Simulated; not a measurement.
# GaH₂+ (triplet): PBE0, B3LYP, CAM-B3LYP over a scan of the distance Ga1–H2, cc-pVTZ

How well do these functionals follow the top wave-function level for GaH₂+ (triplet) over a scan of the distance Ga1–H2?

Method: cc-pVTZ, all electrons in the functionals; program: unnamed code, Gaussian basis.

To be run: PBE0, B3LYP, CAM-B3LYP, at 1.380 Å; 1.630 Å; 1.768 Å; 1.928 Å; 2.146 Å; 2.436 Å; 2.795 Å; 3.258 Å; 3.940 Å; 4.832 Å; 6.114 Å.

24 further runs of the same task are left out: 3 for a known fault of the program, 16 that didn't finish, 5 set aside as unsound or not needed.

## 1. The geometry

The geometry derives from a PBE0/def2-TZVP stationary point (not a proven minimum). One bond is set to the value named and the two fragments are kept rigid. No spin-orbit coupling is included. The filled d shell of Ga may be among the frozen orbitals whatever the setting's name suggests; the logs give the count.

3 atoms, charge 1, spin multiplicity 3.

Atoms are counted from 1 here; the program's logs count them from 0.

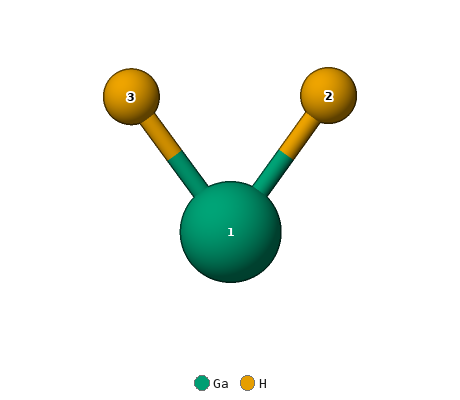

The geometry (gallium teal, hydrogen amber); atoms are numbered from 1 in the order of the file.

No dispersion term is added. B3LYP takes the VWN-RPA correlation.

The geometry shown and the zero of energy belong to the point 1.768 Å. The yardstick, FCI, and other wave-function levels (R restricted, U unrestricted, valence and pair active spaces) come from earlier runs.

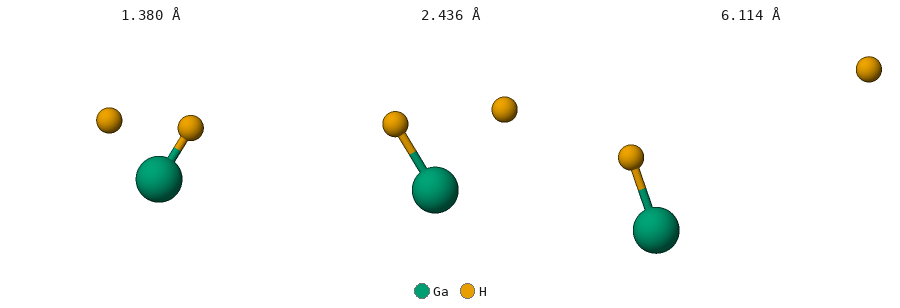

Three points of the scan; sticks are drawn by distance.

## 2. PBE0, 1.380 Å

Input file in.yaml:

```yaml
crystal:
  periodic: [false, false, false]
  atoms:
    - {symbol: Ga, position_ang: [0.000000, 0.003202, -0.035803]}
    - {symbol: H, position_ang: [0.000000, 0.813531, 1.081232]}
    - {symbol: H, position_ang: [0.000000, -1.035050, 1.395423]}
basis:
  gaussian: {orbitals: cc-pVTZ}
total_charge: 1
magnetization: {spin_polarized: true, initial_magnetization: 2}
hamiltonian: {xc: {name: PBE0}}
output: {orbitals: {seedname: orbitals}}
```

Launch:

```sh
$ dft run in.yaml --threads 1 --pin off --events-out ev --progress --plain --max-ram 2393MiB
```

What it wrote, shortened:

```text
Functional definition: PBE0
  name "PBE0"
  cite "Adamo & Barone, J. Chem. Phys. 110, 6158 (1999) doi:10.1063/1.478522"
  cite "Perdew, Burke & Ernzerhof, Phys. Rev. Lett. 77, 3865 (1996) doi:10.1103/PhysRevLett.77.3865"
  parent pbe
[...]
520 factors; their error is unknown
[...]
mean field -52392.19716147 eV, -1925.3777329774 hartree, gradient 1.5e-5 eV, S^2 2.008062; 0 other end points of the search recorded, 0 dependent functions left out
reference -52392.19719301 eV, -1925.3777341362 hartree; 17, 15 occupied and 54, 56 virtual orbitals, 520 factors
Total energy: -52392.19719301 eV, -1925.3777341362 hartree
```

Wall time 1.5 s (1 thread of Intel Xeon Platinum 8259CL at 2.50GHz, shared host).

From the report: ⟨S²⟩ of the determinant 2.008 (pure triplet: 2.00).

## 3. PBE0, 1.630 Å

Input file in.yaml:

```yaml
crystal:
  periodic: [false, false, false]
  atoms:
    - {symbol: Ga, position_ang: [0.000000, 0.001140, -0.038647]}
    - {symbol: H, position_ang: [0.000000, 0.958267, 1.280750]}
    - {symbol: H, position_ang: [0.000000, -1.037112, 1.392579]}
basis:
  gaussian: {orbitals: cc-pVTZ}
total_charge: 1
magnetization: {spin_polarized: true, initial_magnetization: 2}
hamiltonian: {xc: {name: PBE0}}
output: {forces: true, orbitals: {seedname: orbitals}}
```

The command is unchanged.

What it wrote, shortened:

```text
Functional definition: PBE0
  name "PBE0"
  cite "Adamo & Barone, J. Chem. Phys. 110, 6158 (1999) doi:10.1063/1.478522"
  cite "Perdew, Burke & Ernzerhof, Phys. Rev. Lett. 77, 3865 (1996) doi:10.1103/PhysRevLett.77.3865"
  parent pbe
[...]
520 factors; their error is unknown
[...]
mean field -52392.79460993 eV, -1925.3996888032 hartree, gradient 2.9e-5 eV, S^2 2.012478; 0 other end points of the search recorded, 0 dependent functions left out
[...]
reference -52392.79464158 eV, -1925.3996899664 hartree; 17, 15 occupied and 54, 56 virtual orbitals, 520 factors
Total energy: -52392.79464158 eV, -1925.3996899664 hartree
Atom 0 at     0.000000     0.001140    -0.038647 Å, force    -0.000000    -0.311418    -0.807311 eV/Å
Atom 1 at     0.000000     0.958267     1.280750 Å, force     0.000000     0.418472     0.619986 eV/Å
Atom 2 at     0.000000    -1.037112     1.392579 Å, force    -0.000000    -0.107054     0.187325 eV/Å
Dipole moment:     0.000000    -0.029209     0.181761 e Å
```

It took 1.6 s on 1 thread of Intel Xeon Platinum 8259CL at 2.50GHz, shared host.

From the report: ⟨S²⟩ of the determinant 2.012 (pure triplet: 2.00).

## 4. PBE0, 1.768 Å

Input file in.yaml:

```yaml
crystal:
  periodic: [false, false, false]
  atoms:
    - {symbol: Ga, position_ang: [0.000000, 0.000000, -0.040218]}
    - {symbol: H, position_ang: [0.000000, 1.038252, 1.391008]}
    - {symbol: H, position_ang: [0.000000, -1.038252, 1.391008]}
basis:
  gaussian: {orbitals: cc-pVTZ}
total_charge: 1
magnetization: {spin_polarized: true, initial_magnetization: 2}
hamiltonian: {xc: {name: PBE0}}
output: {orbitals: {seedname: orbitals}}
```

Same command.

What it wrote, shortened:

```text
Functional definition: PBE0
  name "PBE0"
  cite "Adamo & Barone, J. Chem. Phys. 110, 6158 (1999) doi:10.1063/1.478522"
  cite "Perdew, Burke & Ernzerhof, Phys. Rev. Lett. 77, 3865 (1996) doi:10.1103/PhysRevLett.77.3865"
  parent pbe
[...]
520 factors; their error is unknown
[...]
mean field -52392.83952135 eV, -1925.4013392676 hartree, gradient 6.1e-6 eV, S^2 2.015052; 0 other end points of the search recorded, 0 dependent functions left out
reference -52392.83955331 eV, -1925.4013404421 hartree; 17, 15 occupied and 54, 56 virtual orbitals, 520 factors
Total energy: -52392.83955331 eV, -1925.4013404421 hartree
```

It took 1.3 s on 1 thread of Intel Xeon Platinum 8259CL at 2.50GHz, shared host.

From the report: ⟨S²⟩ of the determinant 2.015 (pure triplet: 2.00).

## 5. PBE0, 1.928 Å

Input file in.yaml:

```yaml
crystal:
  periodic: [false, false, false]
  atoms:
    - {symbol: Ga, position_ang: [0.000000, -0.001319, -0.042036]}
    - {symbol: H, position_ang: [0.000000, 1.130793, 1.518575]}
    - {symbol: H, position_ang: [0.000000, -1.039571, 1.389190]}
basis:
  gaussian: {orbitals: cc-pVTZ}
total_charge: 1
magnetization: {spin_polarized: true, initial_magnetization: 2}
hamiltonian: {xc: {name: PBE0}}
output: {orbitals: {seedname: orbitals}}
```

Same command.

What it wrote, shortened:

```text
Functional definition: PBE0
  name "PBE0"
  cite "Adamo & Barone, J. Chem. Phys. 110, 6158 (1999) doi:10.1063/1.478522"
  cite "Perdew, Burke & Ernzerhof, Phys. Rev. Lett. 77, 3865 (1996) doi:10.1103/PhysRevLett.77.3865"
  parent pbe
[...]
520 factors; their error is unknown
[...]
mean field -52392.81542997 eV, -1925.4004539256 hartree, gradient 2.3e-5 eV, S^2 2.016852; 0 other end points of the search recorded, 0 dependent functions left out
reference -52392.81546195 eV, -1925.4004551009 hartree; 17, 15 occupied and 54, 56 virtual orbitals, 520 factors
Total energy: -52392.81546195 eV, -1925.4004551009 hartree
```

It took 1.3 s on 1 thread of Intel Xeon Platinum 8259CL at 2.50GHz, shared host.

From the report: ⟨S²⟩ of the determinant 2.017 (pure triplet: 2.00).

From 1.768 Å: +2.3 kJ/mol.

The fields below are evaluated on a grid from the run's orbitals.

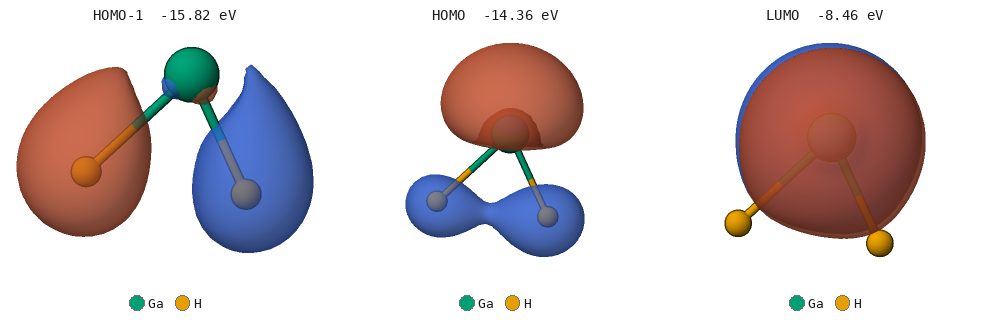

Frontier orbitals at PBE0/cc-pVTZ (alpha spin); each surface holds 70 % of the orbital's density, blue and red mark the sign.

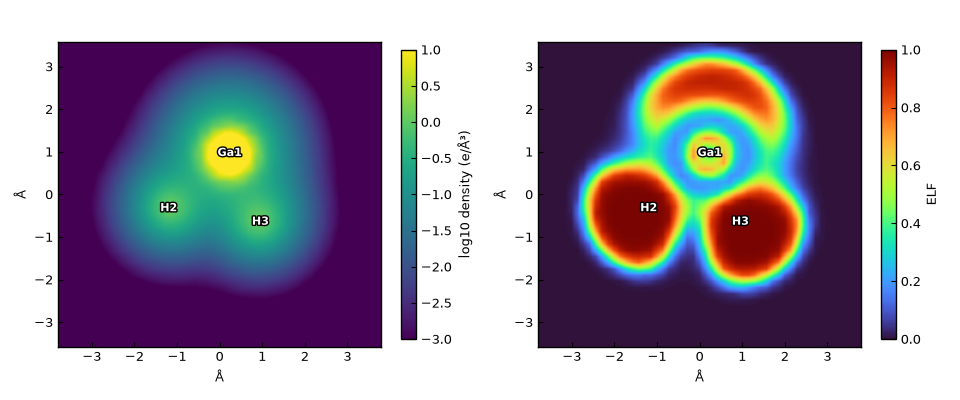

Density (left) and ELF (right) in a plane through or near 3 of the atoms.

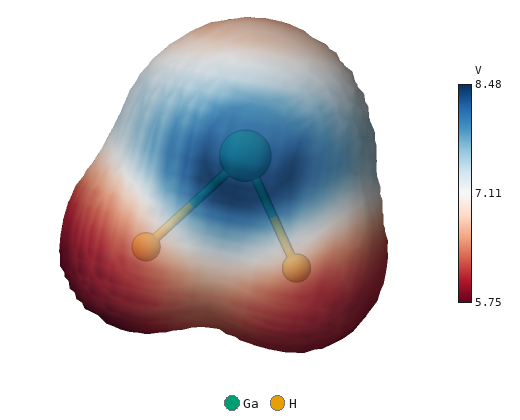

Electrostatic potential on the surface of density 0.002 e/bohr³; red is low, blue high. It runs from 5.75 to 8.48 V.

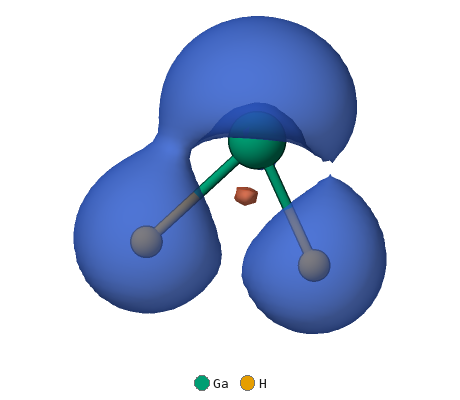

Spin density at ±0.04 e/Å³ (alpha excess blue, beta excess red).

## 6. PBE0, 2.146 Å

Input file in.yaml:

```yaml
crystal:
  periodic: [false, false, false]
  atoms:
    - {symbol: Ga, position_ang: [0.000000, -0.003117, -0.044515]}
    - {symbol: H, position_ang: [0.000000, 1.257003, 1.692555]}
    - {symbol: H, position_ang: [0.000000, -1.041369, 1.386711]}
basis:
  gaussian: {orbitals: cc-pVTZ}
total_charge: 1
magnetization: {spin_polarized: true, initial_magnetization: 2}
hamiltonian: {xc: {name: PBE0}}
output: {forces: true, orbitals: {seedname: orbitals}}
```

The command is unchanged.

What it wrote, shortened:

```text
Functional definition: PBE0
  name "PBE0"
  cite "Adamo & Barone, J. Chem. Phys. 110, 6158 (1999) doi:10.1063/1.478522"
  cite "Perdew, Burke & Ernzerhof, Phys. Rev. Lett. 77, 3865 (1996) doi:10.1103/PhysRevLett.77.3865"
  parent pbe
[...]
520 factors; their error is unknown
[...]
mean field -52392.75694227 eV, -1925.3983045424 hartree, gradient 2.0e-5 eV, S^2 2.016961; 0 other end points of the search recorded, 0 dependent functions left out
[...]
reference -52392.75697475 eV, -1925.3983057357 hartree; 17, 15 occupied and 54, 56 virtual orbitals, 520 factors
Total energy: -52392.75697475 eV, -1925.3983057357 hartree
Atom 0 at     0.000000    -0.003117    -0.044515 Å, force    -0.000000    -0.058715     0.569678 eV/Å
Atom 1 at     0.000000     1.257003     1.692555 Å, force    -0.000000    -0.118187    -0.236507 eV/Å
Atom 2 at     0.000000    -1.041369     1.386711 Å, force    -0.000000     0.176902    -0.333172 eV/Å
Dipole moment:     0.000000     0.053427     0.188731 e Å
```

It took 1.6 s on 1 thread of Intel Xeon Platinum 8259CL at 2.50GHz, shared host.

From the report: ⟨S²⟩ of the determinant 2.017 (pure triplet: 2.00).

From 1.768 Å: +8.0 kJ/mol.

## 7. PBE0, 2.436 Å

Input file in.yaml:

```yaml
crystal:
  periodic: [false, false, false]
  atoms:
    - {symbol: Ga, position_ang: [0.000000, -0.005510, -0.047813]}
    - {symbol: H, position_ang: [0.000000, 1.424897, 1.923996]}
    - {symbol: H, position_ang: [0.000000, -1.043762, 1.383413]}
basis:
  gaussian: {orbitals: cc-pVTZ}
total_charge: 1
magnetization: {spin_polarized: true, initial_magnetization: 2}
hamiltonian: {xc: {name: PBE0}}
output: {orbitals: {seedname: orbitals}}
```

The command is unchanged.

What it wrote, shortened:

```text
Functional definition: PBE0
  name "PBE0"
  cite "Adamo & Barone, J. Chem. Phys. 110, 6158 (1999) doi:10.1063/1.478522"
  cite "Perdew, Burke & Ernzerhof, Phys. Rev. Lett. 77, 3865 (1996) doi:10.1103/PhysRevLett.77.3865"
  parent pbe
[...]
520 factors; their error is unknown
[...]
mean field -52392.68889282 eV, -1925.3958037713 hartree, gradient 2.5e-5 eV, S^2 2.015817; 0 other end points of the search recorded, 0 dependent functions left out
reference -52392.68892567 eV, -1925.3958049784 hartree; 17, 15 occupied and 54, 56 virtual orbitals, 520 factors
Total energy: -52392.68892567 eV, -1925.3958049784 hartree
```

Wall time 1.3 s (1 thread of Intel Xeon Platinum 8259CL at 2.50GHz, shared host).

From the report: ⟨S²⟩ of the determinant 2.016 (pure triplet: 2.00).

From 1.768 Å: +14.5 kJ/mol.

## 8. PBE0, 2.795 Å

Input file in.yaml:

```yaml
crystal:
  periodic: [false, false, false]
  atoms:
    - {symbol: Ga, position_ang: [0.000000, -0.008472, -0.051896]}
    - {symbol: H, position_ang: [0.000000, 1.632738, 2.210505]}
    - {symbol: H, position_ang: [0.000000, -1.046724, 1.379330]}
basis:
  gaussian: {orbitals: cc-pVTZ}
total_charge: 1
magnetization: {spin_polarized: true, initial_magnetization: 2}
hamiltonian: {xc: {name: PBE0}}
output: {forces: true, orbitals: {seedname: orbitals}}
```

Same command.

What it wrote, shortened:

```text
Functional definition: PBE0
  name "PBE0"
  cite "Adamo & Barone, J. Chem. Phys. 110, 6158 (1999) doi:10.1063/1.478522"
  cite "Perdew, Burke & Ernzerhof, Phys. Rev. Lett. 77, 3865 (1996) doi:10.1103/PhysRevLett.77.3865"
  parent pbe
[...]
520 factors; their error is unknown
[...]
mean field -52392.61951816 eV, -1925.3932542994 hartree, gradient 2.0e-5 eV, S^2 2.015149; 0 other end points of the search recorded, 0 dependent functions left out
[...]
reference -52392.61955197 eV, -1925.3932555418 hartree; 17, 15 occupied and 54, 56 virtual orbitals, 520 factors
Total energy: -52392.61955197 eV, -1925.3932555418 hartree
Atom 0 at     0.000000    -0.008472    -0.051896 Å, force     0.000000    -0.178361     0.590604 eV/Å
Atom 1 at     0.000000     1.632738     2.210505 Å, force     0.000000    -0.077396    -0.157587 eV/Å
Atom 2 at     0.000000    -1.046724     1.379330 Å, force     0.000000     0.255756    -0.433017 eV/Å
Dipole moment:    -0.000000     0.020491     0.133571 e Å
```

It took 1.6 s on 1 thread of Intel Xeon Platinum 8259CL at 2.50GHz, shared host.

From the report: ⟨S²⟩ of the determinant 2.015 (pure triplet: 2.00).

From 1.768 Å: +21.2 kJ/mol.

## 9. PBE0, 3.258 Å

Input file in.yaml:

```yaml
crystal:
  periodic: [false, false, false]
  atoms:
    - {symbol: Ga, position_ang: [0.000000, -0.012291, -0.057162]}
    - {symbol: H, position_ang: [0.000000, 1.900789, 2.580012]}
    - {symbol: H, position_ang: [0.000000, -1.050543, 1.374064]}
basis:
  gaussian: {orbitals: cc-pVTZ}
total_charge: 1
magnetization: {spin_polarized: true, initial_magnetization: 2}
hamiltonian: {xc: {name: PBE0}}
output: {forces: true, orbitals: {seedname: orbitals}}
```

Same command.

What it wrote, shortened:

```text
Functional definition: PBE0
  name "PBE0"
  cite "Adamo & Barone, J. Chem. Phys. 110, 6158 (1999) doi:10.1063/1.478522"
  cite "Perdew, Burke & Ernzerhof, Phys. Rev. Lett. 77, 3865 (1996) doi:10.1103/PhysRevLett.77.3865"
  parent pbe
[...]
520 factors; their error is unknown
[...]
mean field -52392.55392008 eV, -1925.3908436143 hartree, gradient 1.3e-5 eV, S^2 2.015084; 0 other end points of the search recorded, 0 dependent functions left out
[...]
reference -52392.55395453 eV, -1925.3908448802 hartree; 17, 15 occupied and 54, 56 virtual orbitals, 520 factors
Total energy: -52392.55395453 eV, -1925.3908448802 hartree
Atom 0 at     0.000000    -0.012291    -0.057162 Å, force     0.000000    -0.217959     0.509080 eV/Å
Atom 1 at     0.000000     1.900789     2.580012 Å, force    -0.000000    -0.054973    -0.095854 eV/Å
Atom 2 at     0.000000    -1.050543     1.374064 Å, force     0.000000     0.272932    -0.413226 eV/Å
Dipole moment:     0.000000    -0.024127     0.079784 e Å
```

Wall time 1.7 s (1 thread of Intel Xeon Platinum 8259CL at 2.50GHz, shared host).

From the report: ⟨S²⟩ of the determinant 2.015 (pure triplet: 2.00).

From 1.768 Å: +27.6 kJ/mol.

## 10. PBE0, 3.940 Å

Input file in.yaml:

```yaml
crystal:
  periodic: [false, false, false]
  atoms:
    - {symbol: Ga, position_ang: [0.000000, -0.017918, -0.064918]}
    - {symbol: H, position_ang: [0.000000, 2.295630, 3.124298]}
    - {symbol: H, position_ang: [0.000000, -1.056170, 1.366308]}
basis:
  gaussian: {orbitals: cc-pVTZ}
total_charge: 1
magnetization: {spin_polarized: true, initial_magnetization: 2}
hamiltonian: {xc: {name: PBE0}}
output: {forces: true, orbitals: {seedname: orbitals}}
```

Launched as before.

What it wrote, shortened:

```text
Functional definition: PBE0
  name "PBE0"
  cite "Adamo & Barone, J. Chem. Phys. 110, 6158 (1999) doi:10.1063/1.478522"
  cite "Perdew, Burke & Ernzerhof, Phys. Rev. Lett. 77, 3865 (1996) doi:10.1103/PhysRevLett.77.3865"
  parent pbe
[...]
520 factors; their error is unknown
[...]
mean field -52392.50365867 eV, -1925.3889965417 hartree, gradient 1.2e-5 eV, S^2 2.015166; 0 other end points of the search recorded, 0 dependent functions left out
[...]
reference -52392.50369405 eV, -1925.3889978420 hartree; 17, 15 occupied and 54, 56 virtual orbitals, 520 factors
Total energy: -52392.50369405 eV, -1925.3889978420 hartree
Atom 0 at     0.000000    -0.017918    -0.064918 Å, force     0.000000    -0.255512     0.432691 eV/Å
Atom 1 at     0.000000     2.295630     3.124298 Å, force     0.000000    -0.025327    -0.038210 eV/Å
Atom 2 at     0.000000    -1.056170     1.366308 Å, force    -0.000000     0.280838    -0.394481 eV/Å
Dipole moment:    -0.000000    -0.074641     0.015528 e Å
```

Run time: 1.9 s. Hardware: 1 thread of Intel Xeon Platinum 8259CL at 2.50GHz, shared host.

From the report: ⟨S²⟩ of the determinant 2.015 (pure triplet: 2.00).

From 1.768 Å: +32.4 kJ/mol.

## 11. PBE0, 4.832 Å

Input file in.yaml:

```yaml
crystal:
  periodic: [false, false, false]
  atoms:
    - {symbol: Ga, position_ang: [0.000000, -0.025277, -0.075062]}
    - {symbol: H, position_ang: [0.000000, 2.812048, 3.836179]}
    - {symbol: H, position_ang: [0.000000, -1.063529, 1.356164]}
basis:
  gaussian: {orbitals: cc-pVTZ}
total_charge: 1
magnetization: {spin_polarized: true, initial_magnetization: 2}
hamiltonian: {xc: {name: PBE0}}
output: {forces: true, orbitals: {seedname: orbitals}}
```

The command is unchanged.

What it wrote, shortened:

```text
Functional definition: PBE0
  name "PBE0"
  cite "Adamo & Barone, J. Chem. Phys. 110, 6158 (1999) doi:10.1063/1.478522"
  cite "Perdew, Burke & Ernzerhof, Phys. Rev. Lett. 77, 3865 (1996) doi:10.1103/PhysRevLett.77.3865"
  parent pbe
[...]
520 factors; their error is unknown
[...]
mean field -52392.47953171 eV, -1925.3881098923 hartree, gradient 5.7e-5 eV, S^2 2.015208; 0 other end points of the search recorded, 0 dependent functions left out
[...]
reference -52392.47956835 eV, -1925.3881112388 hartree; 17, 15 occupied and 54, 56 virtual orbitals, 520 factors
Total energy: -52392.47956835 eV, -1925.3881112388 hartree
Atom 0 at     0.000000    -0.025277    -0.075062 Å, force     0.000000    -0.273115     0.399776 eV/Å
Atom 1 at     0.000000     2.812048     3.836179 Å, force     0.000000    -0.008333    -0.011572 eV/Å
Atom 2 at     0.000000    -1.063529     1.356164 Å, force     0.000000     0.281448    -0.388205 eV/Å
Dipole moment:    -0.000000    -0.114259    -0.037316 e Å
```

Run time: 1.7 s. Hardware: 1 thread of Intel Xeon Platinum 8259CL at 2.50GHz, shared host.

From the report: ⟨S²⟩ of the determinant 2.015 (pure triplet: 2.00).

From 1.768 Å: +34.7 kJ/mol.

## 12. PBE0, 6.114 Å

Input file in.yaml:

```yaml
crystal:
  periodic: [false, false, false]
  atoms:
    - {symbol: Ga, position_ang: [0.000000, -0.035854, -0.089642]}
    - {symbol: H, position_ang: [0.000000, 3.554255, 4.859308]}
    - {symbol: H, position_ang: [0.000000, -1.074106, 1.341584]}
basis:
  gaussian: {orbitals: cc-pVTZ}
total_charge: 1
magnetization: {spin_polarized: true, initial_magnetization: 2}
hamiltonian: {xc: {name: PBE0}}
output: {forces: true, orbitals: {seedname: orbitals}}
```

Launched as before.

What it wrote, shortened:

```text
Functional definition: PBE0
  name "PBE0"
  cite "Adamo & Barone, J. Chem. Phys. 110, 6158 (1999) doi:10.1063/1.478522"
  cite "Perdew, Burke & Ernzerhof, Phys. Rev. Lett. 77, 3865 (1996) doi:10.1103/PhysRevLett.77.3865"
  parent pbe
[...]
520 factors; their error is unknown
[...]
mean field -52392.47118550 eV, -1925.3878031745 hartree, gradient 6.9e-5 eV, S^2 2.015222; 0 other end points of the search recorded, 0 dependent functions left out
[...]
reference -52392.47122538 eV, -1925.3878046403 hartree; 17, 15 occupied and 54, 56 virtual orbitals, 520 factors
Total energy: -52392.47122538 eV, -1925.3878046403 hartree
Atom 0 at     0.000000    -0.035854    -0.089642 Å, force    -0.000000    -0.279640     0.389017 eV/Å
Atom 1 at     0.000000     3.554255     4.859308 Å, force     0.000000    -0.001365    -0.001830 eV/Å
Atom 2 at     0.000000    -1.074106     1.341584 Å, force     0.000000     0.281005    -0.387187 eV/Å
Dipole moment:    -0.000000    -0.147181    -0.082189 e Å
```

Run time: 1.6 s. Hardware: 1 thread of Intel Xeon Platinum 8259CL at 2.50GHz, shared host.

From the report: ⟨S²⟩ of the determinant 2.015 (pure triplet: 2.00).

From 1.768 Å: +35.5 kJ/mol.

## 13. B3LYP, 1.380 Å

Input file in.yaml:

```yaml
crystal:
  periodic: [false, false, false]
  atoms:
    - {symbol: Ga, position_ang: [0.000000, 0.003202, -0.035803]}
    - {symbol: H, position_ang: [0.000000, 0.813531, 1.081232]}
    - {symbol: H, position_ang: [0.000000, -1.035050, 1.395423]}
basis:
  gaussian: {orbitals: cc-pVTZ}
total_charge: 1
magnetization: {spin_polarized: true, initial_magnetization: 2}
hamiltonian: {xc: {name: B3LYP}}
```

The command is unchanged.

What it wrote, shortened:

```text
Functional definition: B3LYP
  name "B3LYP"
  cite "Stephens, Devlin, Chabalowski & Frisch, J. Phys. Chem. 98, 11623 (1994) doi:10.1021/j100096a001"
  cite "Becke, Phys. Rev. A 38, 3098 (1988) doi:10.1103/PhysRevA.38.3098"
  cite "Lee, Yang & Parr, Phys. Rev. B 37, 785 (1988) doi:10.1103/PhysRevB.37.785"
  cite "Vosko, Wilk & Nusair, Can. J. Phys. 58, 1200 (1980) doi:10.1139/p80-159"
[...]
512 factors; their error is unknown
[...]
mean field -52400.57462106 eV, -1925.6855989387 hartree, gradient 4.2e-5 eV, S^2 2.006622; 0 other end points of the search recorded, 0 dependent functions left out
reference -52400.57481948 eV, -1925.6856062307 hartree; 17, 15 occupied and 54, 56 virtual orbitals, 512 factors
Total energy: -52400.57481948 eV, -1925.6856062307 hartree
```

Wall time 1.5 s (1 thread of Intel Xeon Platinum 8259CL at 2.50GHz, shared host).

From the report: ⟨S²⟩ of the determinant 2.007 (pure triplet: 2.00).

## 14. B3LYP, 1.630 Å

Input file in.yaml:

```yaml
crystal:
  periodic: [false, false, false]
  atoms:
    - {symbol: Ga, position_ang: [0.000000, 0.001140, -0.038647]}
    - {symbol: H, position_ang: [0.000000, 0.958267, 1.280750]}
    - {symbol: H, position_ang: [0.000000, -1.037112, 1.392579]}
basis:
  gaussian: {orbitals: cc-pVTZ}
total_charge: 1
magnetization: {spin_polarized: true, initial_magnetization: 2}
hamiltonian: {xc: {name: B3LYP}}
```

Same command.

What it wrote, shortened:

```text
Functional definition: B3LYP
  name "B3LYP"
  cite "Stephens, Devlin, Chabalowski & Frisch, J. Phys. Chem. 98, 11623 (1994) doi:10.1021/j100096a001"
  cite "Becke, Phys. Rev. A 38, 3098 (1988) doi:10.1103/PhysRevA.38.3098"
  cite "Lee, Yang & Parr, Phys. Rev. B 37, 785 (1988) doi:10.1103/PhysRevB.37.785"
  cite "Vosko, Wilk & Nusair, Can. J. Phys. 58, 1200 (1980) doi:10.1139/p80-159"
[...]
512 factors; their error is unknown
[...]
mean field -52401.20009814 eV, -1925.7085847974 hartree, gradient 2.6e-5 eV, S^2 2.009720; 0 other end points of the search recorded, 0 dependent functions left out
reference -52401.20029912 eV, -1925.7085921836 hartree; 17, 15 occupied and 54, 56 virtual orbitals, 512 factors
Total energy: -52401.20029912 eV, -1925.7085921836 hartree
```

Wall time 1.5 s (1 thread of Intel Xeon Platinum 8259CL at 2.50GHz, shared host).

From the report: ⟨S²⟩ of the determinant 2.010 (pure triplet: 2.00).

[end of part 1 of 3]
